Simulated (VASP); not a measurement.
# LaB6: cell size against the level of theory

Which functional gives the lattice of LaB6 as experiment finds it, and is a dearer one worth its cost? The levels: LDA, PBEsol, PBE, r2SCAN, PBE + D3(BJ), r2SCAN + rVV10, vdW-DF-cx and PBE + TS. The start is a cell from a database of measured crystal structures.

Program: VASP 6.6.1. Level of theory: LDA; plane waves and PAW (La, B), in the first sound run; inputs show where later runs differ. Results are calculated unless marked as measured.

**Measured values to reproduce.**

“Magnetostriction of AlFe2B2 in High Magnetic Fields” (2020, arxiv:2008.00057) reports for LaB6, cubic hexaboride, by powder XRD, LeBail fit (NIST SRM 660b reference powder, 300 K): lattice constant a (a at zero magnetic field) 4.157 ± 0.0001 Å [LaB6 is also the reference standard used to calibrate the diffraction geometry, so the …].

**1. The starting structure**

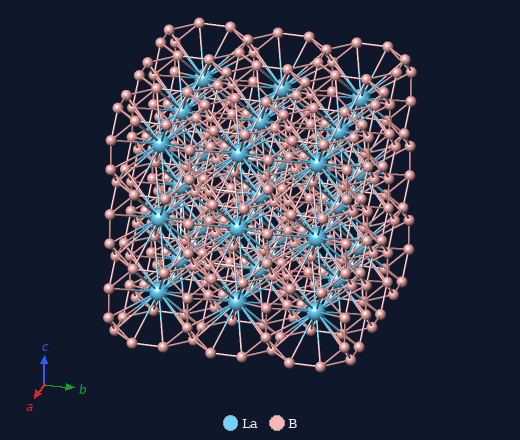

The starting structure, seen slightly off an axis (lanthanum blue, boron pink). 2×2×2 cells are drawn. Some periodic images of atoms are drawn too.

**2. Relaxation with LDA**

Properties are meant for the cell that this level of theory prefers, so cell and atoms are relaxed first (ISIF = 3) until forces and stress are small; EDIFFG sets the threshold. LDA, the lowest rung, knows the local density alone.

INCAR

```
SYSTEM = LaB6
PREC = Accurate
ENCUT = 520
EDIFF = 1E-06
NELM = 100
ISMEAR = -1
SIGMA = 0.05
LREAL = .FALSE.
ALGO = Normal
GGA = CA
NBANDS = 21
LASPH = .TRUE.
LORBIT = 11
LWAVE = .FALSE.
LCHARG = .FALSE.
KPAR = 8
IBRION = 2
NSW = 60
ISIF = 3
EDIFFG = -0.01
```

POSCAR

```
LaB6
1.0
    4.1570000000      0.0000000000      0.0000000000
    0.0000000000      4.1570000000      0.0000000000
    0.0000000000      0.0000000000      4.1570000000
La B
1 6
Direct
    0.0000000000      0.0000000000      0.0000000000
    0.1975000000      0.5000000000      0.5000000000
    0.5000000000      0.1975000000      0.5000000000
    0.8025000000      0.5000000000      0.5000000000
    0.5000000000      0.8025000000      0.5000000000
    0.5000000000      0.5000000000      0.1975000000
    0.5000000000      0.5000000000      0.8025000000
```

KPOINTS

```
Automatic mesh
0
Gamma
6 6 6
0 0 0
```

The projector-augmented-wave data sets are La and B (PBE family, release 64).

On the command line:

```bash
mpirun -np 8 vasp_std
```

Output:

```text
[banner, memory and clock lines left out]
running    8 mpi-ranks, on    1 nodes
 distrk:  each k-point on    1 cores,    8 groups
 distr:  one band on    1 cores,    1 groups

 POSCAR found type information on POSCAR LaB
 POSCAR found :  2 types and       7 ions
|                                                                             |
|           W    W    AA    RRRRR   N    N  II  N    N   GGGG   !!!           |
|           W    W   A  A   R    R  NN   N  II  NN   N  G    G  !!!           |
|           W    W  A    A  R    R  N N  N  II  N N  N  G       !!!           |
|           W WW W  AAAAAA  RRRRR   N  N N  II  N  N N  G  GGG   !            |
|           WW  WW  A    A  R   R   N   NN  II  N   NN  G    G                |
|           W    W  A    A  R    R  N    N  II  N    N   GGGG   !!!           |
|                                                                             |
|     For optimal performance we recommend to set                             |
|       NCORE = 2 up to number-of-cores-per-socket                            |
|     NCORE specifies how many cores store one orbital (NPAR=cpu/NCORE).      |
|     This setting can greatly improve the performance of VASP for DFT.       |
|     The default, NCORE=1 might be grossly inefficient on modern             |
|     multi-core architectures or massively parallel machines. Do your        |
|     Unfortunately you need to use the default for GW and RPA                |
|     calculations (for HF NCORE is supported but not extensively tested      |
|     yet).                                                                   |
|                                                                             |

|                                                                             |
|               ----> ADVICE to this user running VASP <----                  |
|                                                                             |
|     You enforced a specific xc type in the INCAR file but a different       |
|     [... a line on the potential file left out ...]
|     I HOPE YOU KNOW WHAT YOU ARE DOING!                                     |
|                                                                             |

 LDA part: xc-table for (Slater(with rela. corr.)+CA(PZ))
 , standard interpolation
 POSCAR, INCAR and KPOINTS ok, starting setup
 FFT: planning ... GRIDC
 FFT: planning ... GRID_SOFT
 FFT: planning ... GRID
 WAVECAR not read
 entering main loop
       N       E                     dE             d eps       ncg     rms          rms(c)
DAV:   1     0.202660195007E+03    0.20266E+03   -0.11362E+04   880   0.175E+03
DAV:   2    -0.180527346769E+02   -0.22071E+03   -0.19857E+03  1004   0.295E+02
DAV:   3    -0.564143492847E+02   -0.38362E+02   -0.34316E+02  1237   0.138E+02
DAV:   4    -0.579922019671E+02   -0.15779E+01   -0.15589E+01  1553   0.301E+01
DAV:   5    -0.580605121747E+02   -0.68310E-01   -0.68128E-01  1287   0.453E+00    0.884E+00
DAV:   6    -0.539349963175E+02    0.41255E+01   -0.10478E+01  1282   0.178E+01    0.437E+00
DAV:   7    -0.536416048814E+02    0.29339E+00   -0.42462E+00  1424   0.102E+01    0.184E+00
DAV:   8    -0.537409999603E+02   -0.99395E-01   -0.19840E+00  1446   0.133E+01    0.138E+00
DAV:   9    -0.536150346298E+02    0.12597E+00   -0.32122E-01  1409   0.437E+00    0.657E-01
DAV:  10    -0.535967660544E+02    0.18269E-01   -0.18738E-01  1475   0.335E+00    0.133E-01
DAV:  11    -0.535973056499E+02   -0.53960E-03   -0.84746E-03  1390   0.677E-01    0.108E-01
DAV:  12    -0.535972260385E+02    0.79611E-04   -0.53989E-04  1576   0.154E-01    0.749E-02
DAV:  13    -0.535969418675E+02    0.28417E-03   -0.20422E-03  1448   0.383E-01    0.120E-02
DAV:  14    -0.535969441656E+02   -0.22981E-05   -0.10457E-04  1427   0.985E-02    0.369E-03
DAV:  15    -0.535969438590E+02    0.30657E-06   -0.52064E-06  1328   0.242E-02
   1 F= -.53596944E+02 E0= -.53592754E+02  d E =-.535969E+02
 curvature:   0.00 expect dE= 0.000E+00 dE for cont linesearch  0.000E+00
 trial: gam= 0.00000 g(F)=  0.148E+00 g(S)=  0.220E+00 ort = 0.000E+00 (trialstep = 0.100E+01)
 search vector abs. value=  0.367E+00
 bond charge predicted
       N       E                     dE             d eps       ncg     rms          rms(c)
DAV:   1    -0.538880823489E+02   -0.29114E+00   -0.23103E+01  1212   0.404E+01    0.322E+00
DAV:   2    -0.535706327296E+02    0.31745E+00   -0.11404E+00  1347   0.122E+01    0.150E+00
DAV:   3    -0.535032233118E+02    0.67409E-01   -0.50567E-01  1266   0.671E+00    0.417E-01
DAV:   4    -0.535014998358E+02    0.17235E-02   -0.17675E-01  1458   0.461E+00    0.354E-01
DAV:   5    -0.534970553575E+02    0.44445E-02   -0.35293E-02  1506   0.197E+00    0.151E-01
DAV:   6    -0.534975633916E+02   -0.50803E-03   -0.30117E-03  1367   0.308E-01    0.171E-01
DAV:   7    -0.534976112195E+02   -0.47828E-04   -0.16553E-04  1371   0.742E-02    0.163E-01
DAV:   8    -0.534975705229E+02    0.40697E-04   -0.59366E-03  1381   0.822E-01    0.106E-01
DAV:   9    -0.534974597154E+02    0.11081E-03   -0.46606E-04  1394   0.231E-01    0.404E-02
DAV:  10    -0.534974438293E+02    0.15886E-04   -0.34837E-05  1322   0.359E-02    0.282E-02
DAV:  11    -0.534974250915E+02    0.18738E-04   -0.38575E-05  1428   0.514E-02    0.124E-02
DAV:  12    -0.534974211244E+02    0.39671E-05   -0.18541E-05  1532   0.361E-02    0.293E-03
DAV:  13    -0.534974209909E+02    0.13347E-06   -0.14556E-06  1115   0.102E-02
   2 F= -.53497421E+02 E0= -.53491809E+02  d E =0.995229E-01
[...]
3 F= -.53674042E+02 E0= -.53669281E+02  d E =-.770985E-01
[...]
4 F= -.53676825E+02 E0= -.53672658E+02  d E =-.278244E-02
[...]
5 F= -.53681540E+02 E0= -.53677117E+02  d E =-.749812E-02
[...]
6 F= -.53681538E+02 E0= -.53677122E+02  d E =-.749602E-02
[...]
7 F= -.53681506E+02 E0= -.53677061E+02  d E =0.320675E-04
 trial-energy change:    0.000032  1 .order    0.000029   -0.000140    0.000198
 step:   0.3336(harm=  0.3336)  dis= 0.00026  next Energy=   -53.681567 (dE=-0.289E-04)
 bond charge predicted
       N       E                     dE             d eps       ncg     rms          rms(c)
DAV:   1    -0.536816212637E+02   -0.11493E-03   -0.28229E-03  1231   0.439E-01    0.389E-02
DAV:   2    -0.536815733375E+02    0.47926E-04   -0.22422E-04  1411   0.179E-01    0.143E-02
DAV:   3    -0.536815670635E+02    0.62740E-05   -0.19429E-05  1350   0.377E-02    0.433E-03
DAV:   4    -0.536815664229E+02    0.64059E-06   -0.56672E-06  1473   0.153E-02
   8 F= -.53681566E+02 E0= -.53677138E+02  d E =-.280363E-04
 curvature:  -0.20 expect dE=-0.185E-05 dE for cont linesearch -0.480E-07
 trial: gam=-0.02634 g(F)=  0.443E-05 g(S)=  0.496E-05 ort =-0.706E-05 (trialstep = 0.712E+00)
 search vector abs. value=  0.990E-05
 reached required accuracy - stopping structural energy minimisation
```

The job ended after 26 s (8 MPI ranks of Intel Xeon Platinum 8488C (Sapphire Rapids), shared host; peak memory 1.6 GiB; 3.2 min of CPU time).

The logs omit lines about the potential files and the build; timing stands in the text.

OUTCAR, selected parts (step 2):

```text
ion  position               nearest neighbor table
   1  0.000  0.000  0.000-
   2  0.197  0.500  0.500-   4 1.64   3 1.78   5 1.78   6 1.78   7 1.78
   3  0.500  0.197  0.500-   5 1.64   4 1.78   2 1.78   6 1.78   7 1.78
   4  0.803  0.500  0.500-   2 1.64   3 1.78   5 1.78   6 1.78   7 1.78
   5  0.500  0.803  0.500-   3 1.64   2 1.78   4 1.78   6 1.78   7 1.78
   6  0.500  0.500  0.197-   7 1.64   3 1.78   4 1.78   5 1.78   2 1.78
   7  0.500  0.500  0.803-   6 1.64   3 1.78   4 1.78   5 1.78   2 1.78

  LATTYP: Found a simple cubic cell.
 ALAT       =     4.1570000000

 Subroutine GETGRP returns: Found 48 space group operations
 (whereof 48 operations were pure point group operations)

The static configuration has the point symmetry O_h .

 Found     20 irreducible k-points:

   k-points           NKPTS =     20   k-points in BZ     NKDIM =     20   number of bands    NBANDS=     21

   dimension x,y,z NGX =    32 NGY =   32 NGZ =   32
   dimension x,y,z NGXF=    64 NGYF=   64 NGZF=   64

   ENCUT  =  520.0 eV  38.22 Ry    6.18 a.u.   7.73  7.73  7.73*2*pi/ulx,y,z

   NELECT =      29.0000    total number of electrons

 k-points in reciprocal lattice and weights: Automatic mesh
   0.00000000  0.00000000  0.00000000       0.005
   0.16666667  0.00000000  0.00000000       0.028
   0.33333333  0.00000000  0.00000000       0.028
   0.50000000  0.00000000  0.00000000       0.014
   0.16666667  0.16666667  0.00000000       0.056
   0.33333333  0.16666667  0.00000000       0.111
   0.50000000  0.16666667  0.00000000       0.056
   0.33333333  0.33333333  0.00000000       0.056
   0.50000000  0.33333333  0.00000000       0.056
[...]
0.50000000  0.50000000  0.33333333       0.028
   0.50000000  0.50000000  0.50000000       0.005

 average (electrostatic) potential at core
       1 -95.2666       2 -23.6198       3 -23.6198       4 -23.6198       5 -23.6198
       6 -23.6198       7 -23.6198

 E-fermi :   8.6849

 k-point     1 :       0.0000    0.0000    0.0000
  band No.  band energies     occupation
    ...
     10       1.7662      2.00000
     11       1.7662      2.00000
     12       6.7777      2.00000
     13       6.7777      2.00000
     14       6.7777      2.00000
     15       8.8818      0.03822
     16       8.8818      0.03822
     17       8.8818      0.03822
     18      10.2485      0.00000
     19      10.2485      0.00000
    ...

 k-point     2 :       0.1667    0.0000    0.0000
  band No.  band energies     occupation
    ...
     11       3.0618      2.00000
     12       6.1288      2.00000
     13       6.1288      2.00000
     14       6.8665      2.00000
     15       7.8208      2.00000
     16       9.6255      0.00000
     17       9.6255      0.00000
     18      10.3133      0.00000
     19      10.6675      0.00000
     20      10.7265      0.00000
    ...

 k-point     3 :       0.3333    0.0000    0.0000
  band No.  band energies     occupation
    ...
     11       4.6775      2.00000
     12       5.4236      2.00000
     13       5.4236      2.00000
     14       6.5885      2.00000
     15       7.0632      2.00000
     16      10.2490      0.00000
     17      10.2490      0.00000
     18      10.3042      0.00000
     19      10.8069      0.00000
     20      10.8958      0.00000
    ...

  Total        0.0154825      0.0154825      0.0154825     -0.0000000     -0.0000000     -0.0000000
  in kB        0.3590430      0.3590430      0.3590430     -0.0000000     -0.0000000     -0.0000000
  external PRESSURE =       0.3590430 kB  Pullay stress =       0.0000000 kB

  energy-cutoff  :      520.00
  volume of cell :       69.09
      direct lattice vectors                 reciprocal lattice vectors
     4.103318565 -0.000000000  0.000000000     0.243705183 -0.000000000  0.000000000
     0.000000000  4.103318565  0.000000000     0.000000000  0.243705183  0.000000000
    -0.000000000 -0.000000000  4.103318565    -0.000000000 -0.000000000  0.243705183

 POSITION                                       TOTAL-FORCE (eV/Angst)
 -----------------------------------------------------------------------------------
      0.00000      0.00000      0.00000         0.000000     -0.000000      0.000000
      0.81957      2.05166      2.05166         0.003912     -0.000000      0.000000
      2.05166      0.81957      2.05166         0.000000      0.003912      0.000000
      3.28375      2.05166      2.05166        -0.003912     -0.000000      0.000000
      2.05166      3.28375      2.05166        -0.000000     -0.003912      0.000000
      2.05166      2.05166      0.81957        -0.000000     -0.000000      0.003912
      2.05166      2.05166      3.28375         0.000000     -0.000000     -0.003912
 -----------------------------------------------------------------------------------
    total drift:                                0.000000     -0.000000      0.000000

  FREE ENERGIE OF THE ION-ELECTRON SYSTEM (eV)
  ---------------------------------------------------
  free  energy   TOTEN  =       -53.6815664229 eV

  energy  without entropy=      -53.6727103422  energy(sigma->0) =      -53.67713838

 reached required accuracy - stopping structural energy minimisation

 total charge
# of ion       s       p       d       f       tot
--------------------------------------------------
    1        2.018   5.632   0.665   0.241   8.557
    2        0.693   1.402   0.000   0.000   2.095
    3        0.693   1.402   0.000   0.000   2.095
    4        0.693   1.402   0.000   0.000   2.095
    5        0.693   1.402   0.000   0.000   2.095
    6        0.693   1.402   0.000   0.000   2.095
    7        0.693   1.402   0.000   0.000   2.095
--------------------------------------------------
tot          6.177  14.044   0.665   0.241  21.128

[... 3 further parts left out ...]
```

CONTCAR:

```
LaB6
   1.00000000000000
     4.1033185650463508   -0.0000000000000000    0.0000000000000000
     0.0000000000000000    4.1033185650463508    0.0000000000000000
    -0.0000000000000000   -0.0000000000000000    4.1033185650463508
  La              B
     1     6
Direct
     0.0000000000000000    0.0000000000000000    0.0000000000000000
     0.1997322770686119    0.5000000000000000    0.5000000000000000
     0.5000000000000000    0.1997322770686119    0.5000000000000000
     0.8002677229313879    0.5000000000000000    0.5000000000000000
     0.5000000000000000    0.8002677229313879    0.5000000000000000
     0.5000000000000000    0.5000000000000000    0.1997322770686119
     0.5000000000000000    0.5000000000000000    0.8002677229313879
```

This run has no spin polarisation. Its electron count is odd, so without a moment it is a metal by construction. The PAW data sets were made with PBE, though LDA sets exist; this is a small mismatch. The run keeps the 48 symmetry operations of its start, so it cannot find a distortion of lower symmetry.

Relaxation path:

```tsv
step	energy less that of the first step (eV)	largest force (eV/Å)	pressure (GPa)	volume (Å³)
1	0.0000	0.7144	-7.27	71.84
2	0.0995	1.8907	7.94	67.10
3	-0.0771	0.2378	-1.84	69.87
4	-0.0799	0.2339	1.29	68.57
5	-0.0846	0.0182	-0.12	69.14
6	-0.0846	0.0236	-0.09	69.13
7	-0.0846	0.0233	0.19	69.04
8	-0.0846	0.0039	0.04	69.09
```

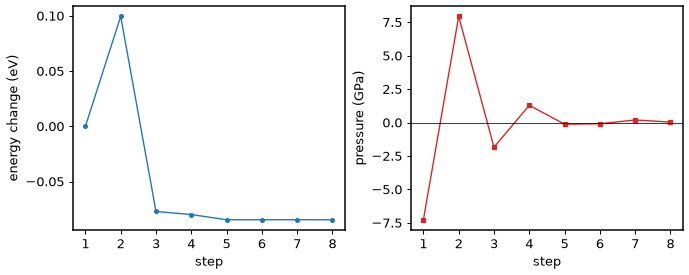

Energy and pressure along the relaxation.

```tsv
conventional cell, symmetrised	before	after	change
a (Å)	4.157	4.103	-1.3 %
b (Å)	4.157	4.103	-1.3 %
c (Å)	4.157	4.103	-1.3 %
volume (Å³/atom)	10.26	9.87	-3.8 %
```

The relaxed structure:

```xyz
7
Lattice="4.1033 0.0000 0.0000 0.0000 4.1033 0.0000 0.0000 0.0000 4.1033" Properties=species:S:1:pos:R:3 pbc="T T T"
La    0.0000    0.0000    0.0000
B     0.8196    2.0517    2.0517
B     2.0517    0.8196    2.0517
B     3.2838    2.0517    2.0517
B     2.0517    3.2838    2.0517
B     2.0517    2.0517    0.8196
B     2.0517    2.0517    3.2838
```

This step gave:

```
electrons                       : 29
bands                           : 21
irreducible k-points            : 20
symmetry operations             : 48
free energy (TOTEN)             : -53.6816 eV
energy at zero smearing         : -53.6771 eV
Fermi energy                    : 8.685 eV
pressure                        : 0.03590 GPa
metallic                        : yes
SCF cycles over all ionic steps : 63
```

It ends with a largest force of 0.004 eV/Å and a pressure of 0.04 GPa. The volume lies -3.8 % from that of the database's start, which holds the thermal and zero-point expansion of its experiment. LDA is known to overbind. The conventional cell has a = 4.103 Å.

(Part 1 of 3 ends here.)

[Lines on the potential files, build, host, timing and source positions are cut from VASP's logs without a mark.]

[Logs are printed without paths, hosts, clocks, repeated set-up lines and the standing remarks that a program may print on its own settings, such as how far it seeks lower states.]

[Hosts, paths, dates, database ids (printed as entryN), source tags and the programs' standing remarks are cut or masked in the printed files.]

[A measured line is paired with the nearest computed mode of its activity, which favours agreement.]

[In band tables of VASP the shares of atoms and orbitals are scaled to a sum of 1 inside the atoms' spheres.]
